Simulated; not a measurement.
# BH₂+ (triplet): correlated methods under varied settings

What do other methods and options give for BH₂+ (triplet) at this geometry, and how long do they take?

Program: an electronic-structure code, Gaussian basis. Level of theory: the settings change from run to run. These are calculated values, not measurements.

6 further runs of the same task are left out: 1 for a known fault of the program, 2 that didn't finish, 3 set aside as unsound or not needed.

## 1. The geometry

The geometry is a PBE0/def2-TZVP stationary point (not a proven minimum) of the parent state, kept for this charge and spin.

3 atoms, charge 1, spin multiplicity 3.

Atoms are counted from 1 here; the program's logs count them from 0.

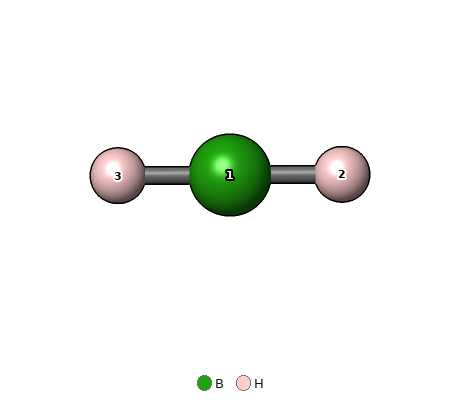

The structure; boron green, hydrogen pink; atoms are numbered from 1 in the order of the file.

Geometry (Å):

```xyz
3
BH2
B     0.0000    0.0000    0.0000
H     0.0000    0.0000   -1.1792
H     0.0000    0.0000    1.1792
```

## 2. CCSDT(Q) on ROHF/def2-mTZVP

Input file in.yaml:

```yaml
crystal:
  periodic: [false, false, false]
  atoms:
    - {symbol: B, position_ang: [0.000000, 0.000000, 0.000000]}
    - {symbol: H, position_ang: [0.000000, 0.000000, -1.179181]}
    - {symbol: H, position_ang: [0.000000, 0.000000, 1.179181]}
basis:
  gaussian: {orbitals: def2-mTZVP}
total_charge: 1
magnetization: {spin_polarized: false, initial_magnetization: 2}
correlation: {method: ccsdt_q, electrons: outside_noble_gas}
```

Launch:

```bash
> dft run in.yaml --threads 1 --pin off --events-out ev --progress --plain --max-ram 2393MiB
```

The program printed, cut to the lines that bear on the results:

```text
Functional definition: HF
  name "HF"
  cite "Fock, Z. Phys. 61, 126 (1930) doi:10.1007/BF01340294"
  parent pbe
[...]
407 factors; integrals over basis functions are off by at most 2.4e-7 eV
[...]
mean field -686.37188991 eV, -25.2237017148 hartree, gradient 5.2e-6 eV, S^2 2.000000; 8 other end points of the search recorded, 0 dependent functions left out
[...]
determinant -686.37188991 eV, -25.2237017148 hartree, with singles and doubles -688.14598542 eV, -25.2888985219 hartree
determinant -686.35184155 eV, -25.2229649509 hartree, with singles and doubles -688.17936990 eV, -25.2901253790 hartree
determinant -684.02885919 eV, -25.1375969238 hartree, with singles and doubles -685.84377031 eV, -25.2042936771 hartree
determinant -686.37188991 eV, -25.2237017148 hartree, with singles and doubles -688.18655228 eV, -25.2903893265 hartree
determinant -686.35184155 eV, -25.2229649509 hartree, with singles and doubles -688.18977966 eV, -25.2905079309 hartree
determinant -686.37188991 eV, -25.2237017148 hartree, with singles and doubles -688.18613947 eV, -25.2903741560 hartree
determinant -686.35184155 eV, -25.2229649509 hartree, with singles and doubles -688.19000983 eV, -25.2905163894 hartree
1 core orbitals not correlated: weight in the atoms' cores, before any rotation towards them, 1.000 or more for the frozen orbitals, at most 0.000 for the correlated occupied ones
reference -686.35184155 eV, -25.2229649509 hartree; 3, 1 occupied and 21, 23 virtual orbitals, 407 factors
second order -1.29476967 eV of doubles, -0.07284173 eV of singles
cycle   1  -1.62159477 eV  change   -3.5e-1 eV  update   5.0e-2
[...]
cycle  12  -1.87155296 eV  change   -2.2e-7 eV  update   1.3e-7
perturbative correction -0.00021684 eV, -0.0000079686 hartree
WARN: these amplitudes may be one of several solutions (largest doubles amplitude 0.11, level shift 2.32 eV)
Total energy: -688.22361134 eV, -25.2917512222 hartree
```

Wall time 2.7 s (1 thread of AMD EPYC 7R43, shared host).

From the report: correlation -1.8718 eV; T1 0.017; largest double amplitude 0.11. The report flags that the cluster equations may have other roots.

## 3. BCCD on UHF/def2-mTZVP

Changes to in.yaml since step 2:

```diff
@@ -9,3 +9,3 @@
 total_charge: 1
-magnetization: {spin_polarized: false, initial_magnetization: 2}
-correlation: {method: ccsdt_q, electrons: outside_noble_gas}
+magnetization: {spin_polarized: true, initial_magnetization: 2}
+correlation: {method: bccd, electrons: outside_noble_gas}
```

Same command.

The program printed, cut to the lines that bear on the results:

```text
Functional definition: HF
  name "HF"
  cite "Fock, Z. Phys. 61, 126 (1930) doi:10.1007/BF01340294"
  parent pbe
[...]
247 factors; integrals over basis functions are off by at most 1.0e-3 eV
[...]
mean field -686.46857479 eV, -25.2272548183 hartree, gradient 5.7e-7 eV, S^2 2.010951; 5 other end points of the search recorded, 0 dependent functions left out
determinant -686.46857479 eV, -25.2272548183 hartree, with singles and doubles -688.19396578 eV, -25.2906617678 hartree
determinant -684.06005317 eV, -25.1387432813 hartree, with singles and doubles -685.84546481 eV, -25.2043559489 hartree
1 core orbitals not correlated: weight in the atoms' cores, before any rotation towards them, 1.000 or more for the frozen orbitals, at most 0.000 for the correlated occupied ones
reference -686.46857479 eV, -25.2272548183 hartree; 3, 1 occupied and 21, 23 virtual orbitals, 247 factors
second order -1.23820703 eV of doubles, -0.00000000 eV of singles
cycle   1  -1.52165438 eV  change   -3.3e-1 eV  update   4.9e-2
[...]
cycle  11  -1.72468797 eV  change    7.7e-8 eV  update   1.8e-7
WARN: these amplitudes may be one of several solutions (largest doubles amplitude 0.11, level shift 1.11 eV)
Total energy: -688.19326276 eV, -25.2906359322 hartree
```

It took 0.82 s on 1 thread of AMD EPYC 7R43, shared host.

From the report: ⟨S²⟩ of the determinant 2.011 (pure triplet: 2.00); correlation -1.7247 eV; largest double amplitude 0.11. The report flags that the cluster equations may have other roots.

## 4. HF/cc-pVDZ

Changes to in.yaml since step 3:

```diff
@@ -7,5 +7,6 @@
 basis:
-  gaussian: {orbitals: def2-mTZVP}
+  gaussian: {orbitals: cc-pVDZ}
 total_charge: 1
 magnetization: {spin_polarized: true, initial_magnetization: 2}
-correlation: {method: bccd, electrons: outside_noble_gas}
+hamiltonian: {xc: hf}
+output: {orbitals: {seedname: orbitals}}
```

Launched as before.

The program printed:

```text
Functional definition: HF
  name "HF"
  cite "Fock, Z. Phys. 61, 126 (1930) doi:10.1007/BF01340294"
  parent pbe
  exchange = exact_x
  correlation = 0
221 factors; integrals over basis functions are off by at most 6.0e-4 eV
mean field evaluation 1: about -686.0071 eV, gradient 7.0e0 eV
mean field evaluation 2: about -686.0077 eV, gradient 7.0e0 eV
mean field evaluation 4: about -686.5043 eV, gradient 3.8e-1 eV
mean field evaluation 8: about -686.5065 eV, gradient 1.5e-5 eV
mean field evaluation 16: about -686.3145 eV, gradient 1.2e0 eV
mean field evaluation 32: about -685.7568 eV, gradient 5.8e0 eV
mean field -686.50647519 eV, -25.2286476326 hartree, gradient 4.9e-6 eV, S^2 2.013221; 0 other end points of the search recorded, 0 dependent functions left out
reference -686.50647519 eV, -25.2286476326 hartree; 4, 2 occupied and 20, 22 virtual orbitals, 221 factors
Total energy: -686.50647519 eV, -25.2286476326 hartree
```

Wall time 0.18 s (1 thread of AMD EPYC 7R43, shared host).

From the report: ⟨S²⟩ of the determinant 2.013 (pure triplet: 2.00).

## 5. MRCISD+Q(relaxed)(2,4)/6-31G

Input file in.yaml:

```yaml
crystal:
  periodic: [false, false, false]
  atoms:
    - {symbol: B, position_ang: [0.000000, 0.000000, 0.000000]}
    - {symbol: H, position_ang: [0.000000, 0.000000, -1.179181]}
    - {symbol: H, position_ang: [0.000000, 0.000000, 1.179181]}
basis:
  gaussian: {orbitals: 6-31G}
total_charge: 1
magnetization: {spin_polarized: false, initial_magnetization: 2}
correlation: {method: fic_mrcisd_q_relaxed, electrons: outside_noble_gas, active_space: {window: {electrons: 2, orbitals: 4}}}
scf: {lower_state_search: off}
```

Same command.

The program printed, cut to the lines that bear on the results:

```text
Functional definition: HF
  name "HF"
  cite "Fock, Z. Phys. 61, 126 (1930) doi:10.1007/BF01340294"
  parent pbe
[...]
190 factors; integrals over basis functions are off by at most 2.4e-4 eV
[...]
mean field -685.97868626 eV, -25.2092517469 hartree, gradient 1.2e-6 eV, S^2 2.000000; 0 other end points of the search recorded, 0 dependent functions left out
reference -685.97868626 eV, -25.2092517469 hartree; 4, 2 occupied and 9, 11 virtual orbitals, 190 factors
state -686.02836579 eV, -25.2110774362 hartree
contracted CI cycle   1: correlation 0.00000000 eV, 0.0000000000 hartree, residual 6.83e0 eV
contracted CI cycle   2: correlation -1.15906190 eV, -0.0425947393 hartree, residual 1.66e0 eV
contracted CI cycle   3: correlation -1.22439570 eV, -0.0449957120 hartree, residual 4.46e-1 eV
contracted CI cycle   4: correlation -1.22830125 eV, -0.0451392385 hartree, residual 9.83e-2 eV
contracted CI cycle   5: correlation -1.22854087 eV, -0.0451480442 hartree, residual 2.84e-2 eV
contracted CI cycle   6: correlation -1.22856072 eV, -0.0451487737 hartree, residual 1.00e-2 eV
contracted CI cycle   7: correlation -1.22856323 eV, -0.0451488659 hartree, residual 2.86e-3 eV
contracted CI cycle   8: correlation -1.22856341 eV, -0.0451488725 hartree, residual 6.29e-4 eV
state -686.02836579 eV, -25.2110774362 hartree; corrected -687.31028961 eV, -25.2581872675 hartree
Total energy: -687.31028961 eV, -25.2581872675 hartree
Checks for a lower state left out: stability, starts, cluster_reference, orbital_swaps, neighbouring_geometries, increment
```

Wall time 0.73 s (1 thread of AMD EPYC 7R43, shared host).

From the report: 8 determinants; active occupations 1.00, 1.00, 0.00, 0.00.

## 6. CCSD(T) on UHF/pcseg-2

Input file in.yaml:

```yaml
crystal:
  periodic: [false, false, false]
  atoms:
    - {symbol: B, position_ang: [0.000000, 0.000000, 0.000000]}
    - {symbol: H, position_ang: [0.000000, 0.000000, -1.179181]}
    - {symbol: H, position_ang: [0.000000, 0.000000, 1.179181]}
basis:
  gaussian: {orbitals: pcseg-2}
total_charge: 1
magnetization: {spin_polarized: true, initial_magnetization: 2}
correlation: {method: ccsd_t, electrons: all}
scf: {lower_state_search: full}
output: {forces: true}
```

The command is unchanged.

The program printed, cut to the lines that bear on the results:

```text
Functional definition: HF
  name "HF"
  cite "Fock, Z. Phys. 61, 126 (1930) doi:10.1007/BF01340294"
  parent pbe
[...]
337 factors; integrals over basis functions are off by at most 1.0e-3 eV
[...]
mean field -686.66543365 eV, -25.2344892481 hartree, gradient 2.1e-6 eV, S^2 2.012841; 12 other end points of the search recorded, 0 dependent functions left out
determinant -686.66543365 eV, -25.2344892481 hartree, with singles and doubles -688.93047816 eV, -25.3177280984 hartree
determinant -686.66536529 eV, -25.2344867359 hartree, with singles and doubles -688.93181343 eV, -25.3177771687 hartree
determinant -684.21973812 eV, -25.1446115953 hartree, with singles and doubles -686.64507261 eV, -25.2337409937 hartree
determinant -686.66543365 eV, -25.2344892481 hartree, with singles and doubles -688.93137193 eV, -25.3177609441 hartree
determinant -686.66536529 eV, -25.2344867359 hartree, with singles and doubles -688.93188023 eV, -25.3177796237 hartree
reference -686.66536529 eV, -25.2344867359 hartree; 4, 2 occupied and 54, 56 virtual orbitals, 337 factors
second order -1.77960859 eV of doubles, -0.00000000 eV of singles
cycle   1  -2.06823206 eV  change   -3.4e-1 eV  update   5.0e-2
[...]
cycle  11  -2.26651663 eV  change   -1.7e-7 eV  update   2.4e-7
perturbative correction -0.05250523 eV, -0.0019295316 hartree
WARN: these amplitudes may be one of several solutions (largest doubles amplitude 0.09, level shift 0.99 eV)
[...]
Total energy: -688.98438715 eV, -25.3197092175 hartree
Atom 0 at     0.000000     0.000000     0.000000 Å, force     0.000000    -0.000000    -0.000000 eV/Å
Atom 1 at     0.000000     0.000000    -1.179181 Å, force    -0.000000     0.000000    -2.712713 eV/Å
Atom 2 at     0.000000     0.000000     1.179181 Å, force     0.000000     0.000000     2.712713 eV/Å
Dipole moment:    -0.000000     0.000000     0.000000 e Å
```

Wall time 9 s (1 thread of AMD EPYC 7R43, shared host).

From the report: ⟨S²⟩ of the determinant 2.014 (pure triplet: 2.00); correlation -2.3190 eV; T1 0.011; largest double amplitude 0.09. The report flags that the cluster equations may have other roots.

## 7. CCSDTQ on UHF/STO-3G

Changes to in.yaml since step 6:

```diff
@@ -7,7 +7,7 @@
 basis:
-  gaussian: {orbitals: pcseg-2}
+  gaussian: {orbitals: STO-3G}
 total_charge: 1
 magnetization: {spin_polarized: true, initial_magnetization: 2}
-correlation: {method: ccsd_t, electrons: all}
-scf: {lower_state_search: full}
+correlation: {method: ccsdtq, electrons: outside_noble_gas}
+scf: {omitted_lower_state_checks: [cluster_reference]}
 output: {forces: true}
```

Launched as before.

The program printed, cut to the lines that bear on the results:

```text
Functional definition: HF
  name "HF"
  cite "Fock, Z. Phys. 61, 126 (1930) doi:10.1007/BF01340294"
  parent pbe
[...]
92 factors; integrals over basis functions are off by at most 3.6e-8 eV
[...]
mean field -677.72849149 eV, -24.9060626813 hartree, gradient 5.6e-6 eV, S^2 2.003064; 4 other end points of the search recorded, 0 dependent functions left out
1 core orbitals not correlated: weight in the atoms' cores, before any rotation towards them, 1.000 or more for the frozen orbitals, at most 0.000 for the correlated occupied ones
reference -677.72849149 eV, -24.9060626813 hartree; 3, 1 occupied and 3, 5 virtual orbitals, 92 factors
second order -0.52960217 eV of doubles, -0.00000000 eV of singles
cycle   1  -0.70947811 eV  change   -2.2e-1 eV  update   4.8e-2
[...]
cycle  12  -0.94508910 eV  change    3.6e-8 eV  update   1.1e-8
WARN: these amplitudes may be one of several solutions (largest doubles amplitude 0.12, level shift 2.17 eV)
[...]
Total energy: -678.67358059 eV, -24.9407940652 hartree
Atom 0 at     0.000000     0.000000     0.000000 Å, force     0.000000    -0.000000    -0.000000 eV/Å
Atom 1 at     0.000000     0.000000    -1.179181 Å, force    -0.000000    -0.000000    -3.628235 eV/Å
Atom 2 at     0.000000     0.000000     1.179181 Å, force     0.000000     0.000000     3.628235 eV/Å
Dipole moment:     0.000000    -0.000000     0.000000 e Å
Checks for a lower state left out: cluster_reference
```

It took 50 s on 1 thread of AMD EPYC 7R43, shared host.

From the report: ⟨S²⟩ of the determinant 2.003 (pure triplet: 2.00); correlation -0.9451 eV; T1 0.009; largest double amplitude 0.12. The report flags that the cluster equations may have other roots.

## 8. All runs side by side

 † marks a result that the program doubts.

```tsv
level	correlated	functions	energy (eV)	time
CCSDT(Q) on ROHF/def2-mTZVP †	outside noble gas	25	-688.2236	2.7 s
BCCD on UHF/def2-mTZVP †	outside noble gas	25	-688.1933	0.82 s
HF/cc-pVDZ		24	-686.5065	0.18 s
MRCISD+Q(relaxed)(2,4)/6-31G	outside noble gas	13	-687.3103	0.73 s
CCSD(T) on UHF/pcseg-2 †	all	58	-688.9844	9 s
CCSDTQ on UHF/STO-3G †	outside noble gas	7	-678.6736	50 s
```

## 9. Results

| quantity | value |
| --- | --- |
| runs | 6 |
| quickest | HF/cc-pVDZ, 0.18 s |
| slowest | CCSDTQ on UHF/STO-3G †, 50 s |

Total energies in different bases, with other cores or another treatment of relativity can't be set against each other. CCSDTQ on UHF/STO-3G † took 275 times as long as HF/cc-pVDZ; the jobs differ in more than the method.
